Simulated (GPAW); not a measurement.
## Bilayer T-ZrS2: surface electronic structure

Aim: the bands that angle-resolved photoemission would see on bilayer T-ZrS2, and the vacuum level.

Method: DFT, PBEsol, PAW datasets of GPAW, plane waves, scalar-relativistic, in GPAW 26.7.0.

## Step 1: Starting point

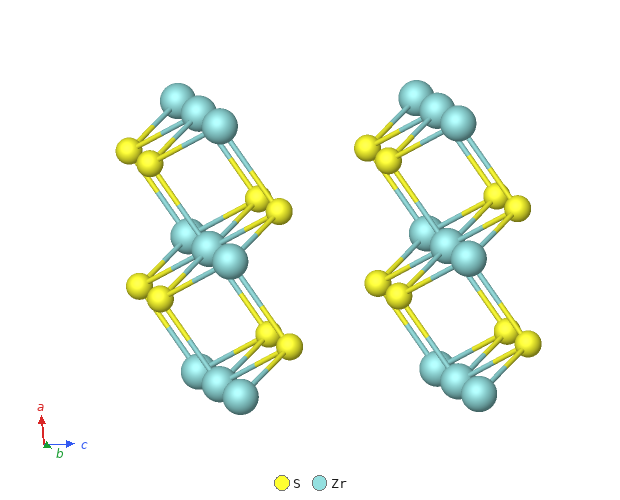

Start, viewed from the side, with the c axis across the page; sulfur yellow, zirconium light teal. 2×2×1 cells are drawn. Some periodic images of atoms are drawn too.

The cell holds 6 atoms: 4 S and 2 Zr. Cell: a = 3.630 Å, b = 3.630 Å, c = 23.766 Å, α = 90.0°, β = 90.0°, γ = 120.0°. It derives from ZrS2. How the cell was made: sheets cut from a layered crystal; 2 sheets. Regions: L1, 1 atom (1 S); L2, 1 atom (1 Zr); L3, 1 atom (1 S); rest, 3 atoms (2 S and 1 Zr). Vacuum lies along c.

Coordinates:

```xyz
6
Lattice="3.6300 0.0000 0.0000 -1.8150 3.1437 0.0000 0.0000 0.0000 23.7656" Properties=species:S:1:pos:R:3
S     0.0000    2.0958   16.2656
Zr    0.0000    0.0000   14.8078
S     1.8150    1.0479   13.3500
S     0.0000    2.0958   10.4156
Zr    0.0000    0.0000    8.9578
S     1.8150    1.0479    7.5000
```

## Step 2: Relaxing the atoms

The cut or typed positions aren't at rest, and spectra shift with geometry, so the relaxation comes first.

Input file run.py:

```python
import json
import numpy as np
from ase import Atoms
from ase.parallel import paropen
from gpaw import GPAW, PW, FermiDirac, Mixer, MixerDif, setup_paths
from ase.constraints import FixAtoms
from ase.optimize import BFGS

setup_paths.insert(0, '.')
atoms = Atoms(['S', 'Zr', 'S', 'S', 'Zr', 'S'],
              cell=[[3.629999, 0.0, 0.0], [-1.815, 3.143671, 0.0], [0.0, 0.0, 23.76564]],
              scaled_positions=[[0.333333, 0.666667, 0.684418], [0.0, 0.0, 0.623077], [0.666667, 0.333333, 0.561735], [0.333333, 0.666667, 0.438265], [0.0, 0.0, 0.376923], [0.666667, 0.333333, 0.315582]],
              pbc=(True, True, True))
params = dict(mode=PW(420),
              xc='PBEsol',
              kpts={'size': (6, 6, 1), 'gamma': True},
              occupations=FermiDirac(0.02),
              nbands=-8,
              maxiter=200,
              txt='gs.txt',
              mixer=Mixer(0.05, 8, 80))
atoms.calc = calc = GPAW(**params)
opt = BFGS(atoms, trajectory='relax.traj', logfile='relax.log')
done = opt.run(fmax=0.03, steps=45)
atoms.get_potential_energy()
ef = calc.get_fermi_level()
nk, ns = len(calc.get_ibz_k_points()), calc.get_number_of_spins()
out = dict(free=atoms.get_potential_energy(force_consistent=True), ef=ef, nel=calc.get_number_of_electrons(), cell=atoms.cell[:], frac=atoms.get_scaled_positions(wrap=False),
           eig=[[calc.get_eigenvalues(k, s) for k in range(nk)] for s in range(ns)], forces=atoms.get_forces(apply_constraint=False), done=bool(done))
out['v'] = calc.get_electrostatic_potential().mean(axis=(0, 1))
with paropen('out.json', 'w') as f:
    json.dump(out, f, default=lambda a: a.tolist())
```

Command:

```
$ gpaw-setup -f PBEsol S > setup.log
$ gpaw-setup -f PBEsol Zr > setup.log
$ OMP_NUM_THREADS=1 mpirun -n 4 gpaw python run.py > run.log
```

Numbers of over 12 decimals in the logs are rounded to 6 here.

Output:

```text
__  _  _
 | _ |_)|_||  |
 |__||  | ||/\| - 26.7.0

units:  Angstrom and eV
cores:  4
OpenMP: True

Versions:

Paths:

Git-hashes:

OMP_NUM_THREADS: 1

Environment variables:
  GPAW_CPUPY:          False
  GPAW_DEBUG:          False
  GPAW_MPI_BACKEND:    cgpaw
  GPAW_MPI_OPTIONS:    None
  GPAW_NO_C_EXTENSION: False
  GPAW_NO_GPU_MPI:     False
  GPAW_TRACE:          False
  GPAW_USE_GPUS:       False

Input parameters:
  mode=PW(ecut=420.0),
  kpts=MonkhorstPack(size=(6, 6, 1), gamma=True),
  maxiter=200,
  mixer=Pulay(name='pulay', nmaxold=8, beta=0.05, weight=80, sigma=0.015, g_ss=None),
  nbands=-8,
  occupations=Occupations(name='fermi-dirac', width=0.02, fixmagmom=False),
  xc=XC(name='PBEsol')

Diagonalizing LCAO Hamiltonian
Converting LCAO to pw mode

         S

       Zr
            S

         S

       Zr
            S

Atoms  # Å, Bohr magnetons
|   | symbol |         x |        y |         z |    initial magnetic moments |
|---|--------|-----------|----------|-----------|-----------------------------|
| 0 |      S | -0.000002 | 2.095782 | 16.265632 | ( 0.0000,  0.0000,  0.0000) |
| 1 |     Zr |  0.000000 | 0.000000 | 14.807824 | ( 0.0000,  0.0000,  0.0000) |
| 2 |      S |  1.815001 | 1.047889 | 13.349992 | ( 0.0000,  0.0000,  0.0000) |
| 3 |      S | -0.000002 | 2.095782 | 10.415648 | ( 0.0000,  0.0000,  0.0000) |
| 4 |     Zr |  0.000000 | 0.000000 |  8.957816 | ( 0.0000,  0.0000,  0.0000) |
| 5 |      S |  1.815001 | 1.047889 |  7.500008 | ( 0.0000,  0.0000,  0.0000) |

Unit cell  # Å
| periodic |         x |        y |         z |   lengths |     angles |
|----------|-----------|----------|-----------|-----------|------------|
|      yes |  3.629999 | 0.000000 |  0.000000 |  3.629999 |  90.000000 |
|      yes | -1.815000 | 3.143671 |  0.000000 |  3.629999 |  90.000000 |
|      yes |  0.000000 | 0.000000 | 23.765640 | 23.765640 | 120.000010 |

Number of symmetries: 2
Symmetry operations  # r_c * U_cc + t_c -> r_c
|   | kind |            matrix            |
|---|------|------------------------------|
| 0 |  E   |  1, 0, 0,  0, 1, 0,  0, 0, 1 |
| 1 |  i   | -1, 0, 0,  0,-1, 0,  0, 0,-1 |

BZ-sampling:
  Number of BZ points: 36
  Number of IBZ points: 20

  Monkhorst-Pack size: [6, 6, 1]
  Monkhorst-Pack shift: [0.083333, 0.083333, 0.0]

K-points  # in reciprocal-cell coordinates
|     |                                coordinates |     weight |
|-----|--------------------------------------------|------------|
|   0 | (  0.00000000,   0.00000000,   0.00000000) | 0.02777778 |
|   1 | (  0.00000000,   0.16666667,   0.00000000) | 0.05555556 |
|   2 | (  0.00000000,   0.33333333,   0.00000000) | 0.05555556 |
|   3 | (  0.00000000,   0.50000000,   0.00000000) | 0.02777778 |
|   4 | (  0.16666667,  -0.33333333,   0.00000000) | 0.05555556 |
|   5 | (  0.16666667,  -0.16666667,   0.00000000) | 0.05555556 |
|   6 | (  0.16666667,   0.00000000,   0.00000000) | 0.05555556 |
|   7 | (  0.16666667,   0.16666667,   0.00000000) | 0.05555556 |
|   8 | (  0.16666667,   0.33333333,   0.00000000) | 0.05555556 |
|   9 | (  0.16666667,   0.50000000,   0.00000000) | 0.05555556 |
| ... |                                            |            |
|  19 | (  0.50000000,   0.50000000,   0.00000000) | 0.02777778 |

Plane wave coefficients: 5358
Cutoff: 420.0 eV

Spin-components: 1 (collinear spins)
Bands:           32
Projectors:      32
Spin-degeneracy: 2
Datatype:        complex128

  Storage: CPU
  Wave functions: 53_401_600 bytes (13_350_400 per core)
  Projectors: 43_388_800 bytes (10_847_200 per core)

Parallelization:
  kpt:    4
  domain: 1
  band:   1

Density:
  Valence electrons: 48.0
  Components: 1
  Grid points: [ 18  18 120]
  Charge: 0.0  # |e|

Potential:
  Grid points: [ 18  18 120]

species:
  S:
    name:    Sulfur
    Z:       16.0
    valence: 6
    core:    10
    charge:  0.0  # [|e|]
    compensation charges:
      type: gauss
      rc: 0.24  # [Å]
      lmax: 2
    cutoffs:
      filter: 1.77  # [Å]
      core: 1.66  # [Å]
    projectors
    | kind |    occ | energy [eV] | rcut [Å] |
    |------|--------|-------------|----------|
    |   3s |  2.000 |     -17.192 |    0.974 |
    |   3p |  4.000 |      -6.978 |    0.979 |
    |    s |        |      10.020 |    0.974 |
    |    p |        |      20.234 |    0.979 |
    |    d |        |       0.000 |    0.900 |

    Using partial waves for S as LCAO basis

  Zr:
    name:    Zirconium
    Z:       40.0
    valence: 12
    core:    28
    charge:  0.0  # [|e|]
    compensation charges:
      type: gauss
      rc: 0.40  # [Å]
      lmax: 2
    cutoffs:
      filter: 2.39  # [Å]
      core: 1.59  # [Å]
    projectors
    | kind |    occ | energy [eV] | rcut [Å] |
    |------|--------|-------------|----------|
    |   4s |  2.000 |     -54.429 |    1.323 |
    |   5s |  2.000 |      -4.463 |    1.323 |
    |   4p |  6.000 |     -32.434 |    1.334 |
    |   5p |  0.000 |      -1.454 |    1.334 |
    |   4d |  2.000 |      -3.613 |    1.244 |
    |    d |        |      23.598 |    1.244 |

    Using partial waves for Zr as LCAO basis

Reference energy: -239036.499080  # eV

eigensolver:
  PPCG
  Converge bands: occupied
  niter=2

density mixing:
  Pulay-Mixer
  Linear mixing parameters: 0.05
  Old densities: 8
  Fourier metric: weight=80, sigma=0.015

occupation numbers:
  Fermi-Dirac:
    width: 0.0200  # eV

poisson solver:
  ecut: 3360.0  # eV

xc functional:
  name: PBEsol with 2 nearest neighbor stencil

Initialization done in: 4.689 s

convergence criteria:
- Maximum [total energy] change in last 3 cyles: 0.0005 eV / valence electron
- Maximum integral of absolute [dens]ity change: 0.0001 electrons / valence electron
- Maximum integral of absolute [eigenst]ate change: 4e-08 eV^2 / valence electron
maximum number of iterations: 200

SCF iterations
|iter     |     time |      energy | eigst |  dens |
|---------|----------|-------------|-------|-------|
|iter:   1|       0s |  -44.008209 | +0.35 |       |
|iter:   2|       2s |  -43.761645 | -1.29 | -1.05 |
|iter:   3|       4s |  -42.784569 | -1.00 | -1.10 |
|iter:   4|       6s |  -42.690853 | -2.02 | -1.38 |
|iter:   5|       8s |  -42.647894 | -2.03 | -1.48 |
|iter:   6|       9s |  -42.662140 | -2.43 | -1.72 |
|iter:   7|      11s |  -42.645355c| -2.64 | -1.83 |
|iter:   8|      13s |  -42.645570c| -3.90 | -2.74 |
|iter:   9|      15s |  -42.645381c| -4.51 | -2.88 |
|iter:  10|      17s |  -42.645299c| -4.83 | -3.10 |
|iter:  11|      19s |  -42.645280c| -5.27 | -3.34 |
|iter:  12|      20s |  -42.645278c| -6.61 | -3.63 |
[...]
Forces  # eV/Ang
|        x |        y |        z |
|----------|----------|----------|
|  0.00001 |  0.00001 | -0.12117 |  # S    0
| -0.00000 | -0.00000 |  0.02062 |  # Zr   1
| -0.00001 | -0.00001 |  0.10036 |  # S    2
|  0.00001 |  0.00001 | -0.10036 |  # S    3
|  0.00000 |  0.00000 | -0.02062 |  # Zr   4
| -0.00001 | -0.00001 |  0.12117 |  # S    5

Force computation time: 0.252  # s

         S

       Zr
            S

         S

       Zr
            S

Atoms  # Å, Bohr magnetons
|   | symbol |         x |         y |         z |    initial magnetic moments |
|---|--------|-----------|-----------|-----------|-----------------------------|
| 0 |      S |  0.000003 |  2.095789 | 16.196085 | ( 0.0000,  0.0000,  0.0000) |
| 1 |     Zr | -0.000000 | -0.000000 | 14.820630 | ( 0.0000,  0.0000,  0.0000) |
| 2 |      S |  1.814993 |  1.047884 | 13.409680 | ( 0.0000,  0.0000,  0.0000) |
| 3 |      S |  0.000006 |  2.095787 | 10.355960 | ( 0.0000,  0.0000,  0.0000) |
| 4 |     Zr |  0.000000 |  0.000000 |  8.945010 | ( 0.0000,  0.0000,  0.0000) |
| 5 |      S |  1.814996 |  1.047882 |  7.569555 | ( 0.0000,  0.0000,  0.0000) |

Unit cell  # Å
| periodic |         x |        y |         z |   lengths |     angles |
|----------|-----------|----------|-----------|-----------|------------|
|      yes |  3.629999 | 0.000000 |  0.000000 |  3.629999 |  90.000000 |
|      yes | -1.815000 | 3.143671 |  0.000000 |  3.629999 |  90.000000 |
|      yes |  0.000000 | 0.000000 | 23.765640 | 23.765640 | 120.000010 |

Initialization done in: 0.554 s

convergence criteria:
- Maximum [total energy] change in last 3 cyles: 0.0005 eV / valence electron
- Maximum integral of absolute [dens]ity change: 0.0001 electrons / valence electron
- Maximum integral of absolute [eigenst]ate change: 4e-08 eV^2 / valence electron
maximum number of iterations: 200

SCF iterations
|iter     |     time |      energy | eigst |  dens |
|---------|----------|-------------|-------|-------|
|iter:   1|      43s |  -43.430022 | -0.78 |       |
|iter:   2|      45s |  -43.050854 | -1.92 | -1.53 |
|iter:   3|      47s |  -42.764618 | -1.48 | -1.69 |
|iter:   4|      49s |  -42.692723 | -2.78 | -1.95 |
|iter:   5|      50s |  -42.605413 | -2.28 | -2.13 |
|iter:   6|      52s |  -42.587149 | -2.41 | -2.18 |
|iter:   7|      54s |  -42.584942c| -2.93 | -2.16 |
|iter:   8|      56s |  -42.576461c| -2.91 | -2.20 |
[...]
|iter:  13|      65s |  -42.574911c| -6.55 | -3.85 |
|iter:  14|      67s |  -42.574911c| -7.61c| -4.33c|

Converged in 14 steps
SCF loop duration: 25.555 s (1.825 s/step)
Energy contributions relative to reference atoms: (reference = -239036.499080)

Energy contributions:
  Kinetic:          47.731869
  Coulomb:         -51.953915
  Zero:              0.516733
  External:          0.000000
  Xc:              -38.869598
  Entropy:          -0.000000
  Spinorbit:         0.000000
  ----------------------------
  Free energy:     -42.574911
  Extrapolated:    -42.574911

dipole moment: (-0.000022, -0.000039, -0.000292)  # |e|*Ang

Fermi level: -0.032
Eigenvalues  # (at kpt = [0.000, 0.000, 0.000])
| band index |      eig [eV] | occ [0-2] |
|------------|---------------|-----------|
[...]
|        ... |               |           |
[...]
Gap: 1.123 eV
Transition (v -> c):
  (s=0, k=0, n=23, [0.00, 0.00, 0.00]) -> (s=0, k=16, n=24, [0.50, 0.00, 0.00])
Direct/indirect transitions are different
Direct gap: 1.584 eV
Transition at: (s=0, k=0, n=23, [0.00, 0.00, 0.00])

Forces  # eV/Ang
|        x |        y |        z |
|----------|----------|----------|
| -0.00004 | -0.00005 |  0.77884 |  # S    0
| -0.00000 |  0.00001 | -0.28001 |  # Zr   1
|  0.00004 |  0.00004 | -0.49487 |  # S    2
| -0.00004 | -0.00004 |  0.49487 |  # S    3
|  0.00000 | -0.00001 |  0.28001 |  # Zr   4
|  0.00004 |  0.00005 | -0.77884 |  # S    5

Force computation time: 0.256  # s

         S

       Zr
            S

         S

       Zr
            S

Atoms  # Å, Bohr magnetons
|   | symbol |         x |         y |         z |    initial magnetic moments |
|---|--------|-----------|-----------|-----------|-----------------------------|
| 0 |      S | -0.000001 |  2.095783 | 16.254268 | ( 0.0000,  0.0000,  0.0000) |
| 1 |     Zr | -0.000000 | -0.000000 | 14.809684 | ( 0.0000,  0.0000,  0.0000) |
| 2 |      S |  1.815000 |  1.047888 | 13.360205 | ( 0.0000,  0.0000,  0.0000) |
| 3 |      S | -0.000001 |  2.095783 | 10.405435 | ( 0.0000,  0.0000,  0.0000) |
| 4 |     Zr |  0.000000 |  0.000000 |  8.955956 | ( 0.0000,  0.0000,  0.0000) |
| 5 |      S |  1.815000 |  1.047888 |  7.511372 | ( 0.0000,  0.0000,  0.0000) |

Unit cell  # Å
| periodic |         x |        y |         z |   lengths |     angles |
|----------|-----------|----------|-----------|-----------|------------|
|      yes |  3.629999 | 0.000000 |  0.000000 |  3.629999 |  90.000000 |
|      yes | -1.815000 | 3.143671 |  0.000000 |  3.629999 |  90.000000 |
|      yes |  0.000000 | 0.000000 | 23.765640 | 23.765640 | 120.000010 |

Initialization done in: 0.523 s

convergence criteria:
- Maximum [total energy] change in last 3 cyles: 0.0005 eV / valence electron
- Maximum integral of absolute [dens]ity change: 0.0001 electrons / valence electron
- Maximum integral of absolute [eigenst]ate change: 4e-08 eV^2 / valence electron
maximum number of iterations: 200

SCF iterations
|iter     |     time |      energy | eigst |  dens |
|---------|----------|-------------|-------|-------|
|iter:   1|      69s |  -43.226691 | -0.89 |       |
|iter:   2|      71s |  -42.966819 | -2.12 | -1.61 |
|iter:   3|      73s |  -42.790051 | -1.72 | -1.78 |
|iter:   4|      75s |  -42.697062 | -2.47 | -2.00 |
|iter:   5|      77s |  -42.675710 | -3.15 | -2.33 |
|iter:   6|      78s |  -42.655767 | -2.80 | -2.32 |
|iter:   7|      80s |  -42.654146c| -3.02 | -2.40 |
|iter:   8|      82s |  -42.648146c| -3.21 | -2.37 |
|iter:   9|      84s |  -42.648059c| -3.99 | -2.97 |
|iter:  10|      85s |  -42.648116c| -4.59 | -3.03 |
|iter:  11|      87s |  -42.647876c| -4.55 | -3.12 |
|iter:  12|      89s |  -42.647878c| -6.27 | -3.84 |
|iter:  13|      91s |  -42.647875c| -6.68 | -3.92 |
|iter:  14|      93s |  -42.647875c| -7.60c| -4.45c|

Converged in 14 steps
SCF loop duration: 24.601 s (1.757 s/step)
Energy contributions relative to reference atoms: (reference = -239036.499080)

Energy contributions:
  Kinetic:          37.819940
  Coulomb:         -44.038651
  Zero:              0.539296
  External:          0.000000
  Xc:              -36.968461
  Entropy:          -0.000000
  Spinorbit:         0.000000
  ----------------------------
  Free energy:     -42.647875
  Extrapolated:    -42.647875

dipole moment: (0.000050, 0.000086, 0.000651)  # |e|*Ang

Fermi level: -0.257
Eigenvalues  # (at kpt = [0.000, 0.000, 0.000])
| band index |      eig [eV] | occ [0-2] |
|------------|---------------|-----------|
[...]
|        ... |               |           |
[...]
|         24 |         0.887 |     0.000 |
|         25 |         0.887 |     0.000 |
|         26 |         0.906 |     0.000 |
|         27 |         0.907 |     0.000 |
|         28 |         1.759 |     0.000 |
|         29 |         1.991 |     0.000 |
|         30 |         4.467 |     0.000 |
|         31 |         4.467 |     0.000 |

Gap: 0.949 eV
Transition (v -> c):
  (s=0, k=0, n=23, [0.00, 0.00, 0.00]) -> (s=0, k=19, n=24, [0.50, 0.50, 0.00])
Direct/indirect transitions are different
Direct gap: 1.575 eV
Transition at: (s=0, k=0, n=23, [0.00, 0.00, 0.00])

Forces  # eV/Ang
|        x |        y |        z |
|----------|----------|----------|
|  0.00001 |  0.00000 |  0.01253 |  # S    0
| -0.00000 |  0.00000 | -0.01372 |  # Zr   1
| -0.00000 | -0.00000 |  0.00313 |  # S    2
|  0.00000 |  0.00000 | -0.00313 |  # S    3
|  0.00000 | -0.00000 |  0.01372 |  # Zr   4
| -0.00001 | -0.00000 | -0.01253 |  # S    5

Force computation time: 0.261  # s
```

Elapsed: 1.7 min, on 4 MPI ranks of Intel Xeon Platinum 8259CL at 2.50GHz (Skylake/Cascade Lake), shared host.

The steps of the relaxation:

| step | energy less that of the first step (eV) | largest force (eV/Å) |
| --- | --- | --- |
| 1 | 0.0000 | 0.1152 |
| 2 | -0.0007 | 0.1212 |
| 3 | 0.0704 | 0.7788 |
| 4 | -0.0026 | 0.0137 |

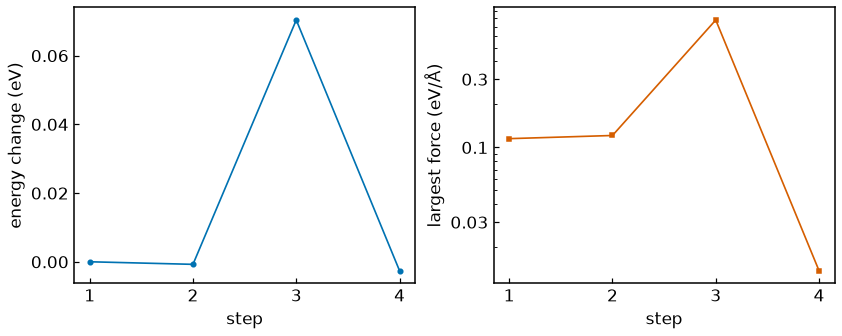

Energy and largest force along the relaxation.

The atoms that moved most (Å):

| atom | dx | dy | dz | length |
| --- | --- | --- | --- | --- |
| S1 | 0.000 | 0.000 | -0.011 | 0.011 |
| S6 | 0.000 | 0.000 | 0.011 | 0.011 |
| S3 | 0.000 | 0.000 | 0.010 | 0.010 |
| S4 | 0.000 | 0.000 | -0.010 | 0.010 |

Final coordinates:

```cif
data_structure
_symmetry_space_group_name_H-M 'P 1'
_symmetry_Int_Tables_number 1
_cell_length_a 3.6300
_cell_length_b 3.6300
_cell_length_c 23.7656
_cell_angle_alpha 90.000
_cell_angle_beta 90.000
_cell_angle_gamma 120.000
_cell_volume 271.20
loop_
_atom_site_label
_atom_site_type_symbol
_atom_site_fract_x
_atom_site_fract_y
_atom_site_fract_z
_atom_site_occupancy
S1 S 0.33333 0.66667 0.68394 1
Zr2 Zr 0.00000 0.00000 0.62316 1
S3 S 0.66667 0.33333 0.56216 1
S4 S 0.33333 0.66667 0.43784 1
Zr5 Zr 0.00000 0.00000 0.37684 1
S6 S 0.66667 0.33333 0.31606 1
```

A gap read on the k-mesh alone can miss the band edges.

Numbers from this step:

| Quantity | Value |
| --- | --- |
| free energy | -42.65 eV |
| Fermi energy | -0.2575 eV |
| gap on the k-mesh | 0.9493 eV |
| ionisation potential, upper face | 6.352 eV |
| upper vacuum level less the lowest empty level (Kohn–Sham affinity) | 5.402 eV |
| ionisation potential, lower face | 6.352 eV |

The relaxation ends 0.4 meV an atom lower, with a reported largest force of 0.014 eV/Å.

[end of part 1 of 2]

[Logs are printed without paths, hosts, clocks, repeated set-up lines and the standing remarks that a program may print on its own settings, such as how far it seeks lower states.]

[Hosts, paths, dates, database ids (printed as entryN), source tags and the programs' standing remarks are cut or masked in the printed files.]

[Maps of the electrostatic potential energy from the unnamed code leave out the sawtooth potential of an applied field or a dipole correction, so their vacuum need not be flat; work functions include it.]
